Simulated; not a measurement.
# Trends of the screened interaction in Pm-3m crystals of type ABC3 with O

Aim: constrained-RPA parameters of Pm-3m crystals of type ABC3 with O on one footing (t2g + anion p).

Gaps and energies not marked as measured are computed: unnamed code, constrained RPA on non-magnetic parents, plane waves, PAW.

**1. Method**

The program's search for lower electronic states was switched off, so nothing shows that the parent states are the lowest. For each crystal the target bands are projected on local orbitals, and the static interaction is screened in the RPA by all transitions but those within the target. U, U′ and J are Kanamori means over the shell.

The input for SrTiO3 (Tausonite):

```yaml
crystal:
  lattice:
    - [-3.90528, 0.0, 0.0]
    - [0.0, 0.0, -3.90528]
    - [0.0, -3.90528, 0.0]
  atoms:
    - { symbol: Sr, position: [0.5, 0.5, 0.5] }
    - { symbol: Ti, position: [0.0, 0.0, 0.0] }
    - { symbol: O, position: [0.5, 0.0, 0.0] }
    - { symbol: O, position: [0.0, 0.5, 0.0] }
    - { symbol: O, position: [0.0, 0.0, 0.5] }
kpoints:
  mp_grid: { grid: [6, 6, 6] }
hamiltonian:
  xc: lda
scf:
  occupations: { method: gaussian, width: 0.08 }
  n_extra_bands: 19
  max_iter: 150
  lower_state_search: "off"
output:
  crpa:
    kmesh: [6, 6, 6]
    target_bands: [v9, c3]
    projections:
      - { species: Ti, l: d, shell: 3, orbitals: [dxz, dyz, dxy] }
      - { species: O, l: p, shell: 2 }
  local_orbitals:
    kmesh: [6, 6, 6]
    orbitals:
      - { species: Ti, l: d, shell: 3, orbitals: [dxz, dyz, dxy] }
      - { species: O, l: p, shell: 2 }
    window: { bands: [v9, c3] }
    seedname: lo
```

**2. The series**

```csv
crystal,shell,start,response mesh,electrons in window,width W (eV),bare V (eV),U (eV),J (eV),U/V,U/W,time
SrTiO3 (Tausonite),Ti t2g,LDA,6×6×6,18.0,9.18,17.97,6.34,0.55,0.35,0.7,12 min
SrVO3 (Pm-3m),V t2g,PBEsol,6×6×6,19.0,8.83,19.70,6.11,0.60,0.31,0.7,12 min
CaVO3 (Pm-3m),V t2g,LDA,6×6×6,19.0,8.73,19.67,6.07,0.60,0.31,0.7,15 min
SrNbO3 (Pm-3m),Nb t2g,LDA,4×4×4,19.0,11.23,12.82,4.77,0.41,0.37,0.4,30 s
```

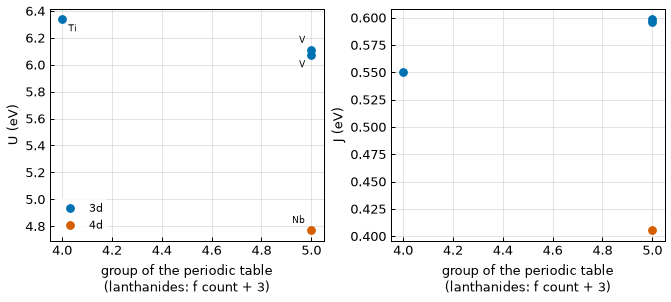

U and J by metal.

**3. Outcome**

* SrTiO3 (Tausonite): U 6.34 eV, J 0.55 eV
* SrVO3 (Pm-3m): U 6.11 eV, J 0.60 eV
* CaVO3 (Pm-3m): U 6.07 eV, J 0.60 eV
* SrNbO3 (Pm-3m): U 4.77 eV, J 0.41 eV

What this shows: U runs from 4.77 eV (SrNbO3 (Pm-3m)) to 6.34 eV (SrTiO3 (Tausonite)), and the share of the bare interaction that survives from 31 to 37 %. By row, the means over the first table are V 19.1 and J 0.58 eV (3d, 3 crystals) and V 12.8 and J 0.41 eV (4d, 1 crystal). The rows hold different fillings, which move V as well. J keeps 78 % of its bare value on average, far more than U does. The parent state is non-magnetic and the interaction static (zero frequency); U depends on the window and the orbitals, so it belongs to this model alone. Cells that were relaxed were relaxed without spin, which shrinks those whose real ions carry large moments. A window that holds the anion p bands defines a model with explicit ligands; its U belongs to that model and is not the U of DFT+U.

Wall times in the study that this comes from, which may hold more runs than are used here (5 atoms), on shared hosts:

| run | level | formula | k-mesh | cutoff | screening k-mesh | empty bands | hardware | runs | wall time |
| --- | --- | --- | --- | --- | --- | --- | --- | --- | --- |
| SCF and bands | LDA | SrNbO3 | 8×8×8 | 420 eV | – | – | 16 threads of Intel Xeon 6975P-C (Granite Rapids) | 1 | 1.1 s |
| SCF and constrained RPA | LDA | SrNbO3 | 8×8×8 | 420 eV to 1142.9 eV | 2×2×2 to 6×6×6 | – | 16 threads of Intel Xeon 6975P-C (Granite Rapids) | 7 | 2.4 to 36 s each |
| SCF and constrained RPA (altered settings) | LDA, spin-polarised | SrNbO3 | 8×8×8 | 420 eV | 4×4×4 | – | 16 threads of Intel Xeon 6975P-C (Granite Rapids) | 1 | 13 s |
| SCF and bands | LDA | CaVO3 | 6×6×6 | 420 eV | – | – | 4 threads of Arm Neoverse V1 | 1 | 2.1 s |
| SCF and constrained RPA | LDA | CaVO3 | 6×6×6 | 420 eV to 1142.9 eV | 2×2×2 to 8×8×8 | – | 4 threads of Arm Neoverse V1 | 12 | 4.2 s to 15 min each |
| SCF and constrained RPA (altered settings) | LDA | CaVO3 | 6×6×6 | 420 eV | 6×6×6 | 84 | 4 threads of Arm Neoverse V1 | 1 | 50 s |
| SCF and bands | LDA | SrTiO3 | 6×6×6 | 420 eV | – | – | 4 threads of Arm Neoverse V1 | 1 | 2.5 s |
| SCF and constrained RPA | LDA | SrTiO3 | 6×6×6 | 420 eV to 1142.9 eV | 2×2×2 to 8×8×8 | – | 4 threads of Arm Neoverse V1 | 13 | 4.3 s to 12 min each |
| SCF and bands | PBEsol | SrVO3 | 6×6×6 | 420 eV | – | – | 4 threads of Arm Neoverse V2 | 1 | 1.9 s |
| SCF and constrained RPA | PBEsol | SrVO3 | 6×6×6 | 420 eV to 1142.9 eV | 2×2×2 to 8×8×8 | – | 4 threads of Arm Neoverse V2 | 13 | 3.6 s to 12 min each |

[Logs are printed without paths, hosts, clocks, repeated set-up lines and the standing remarks that a program may print on its own settings, such as how far it seeks lower states.]

[Hosts, paths, dates, database ids (printed as entryN), source tags and the programs' standing remarks are cut or masked in the printed files.]
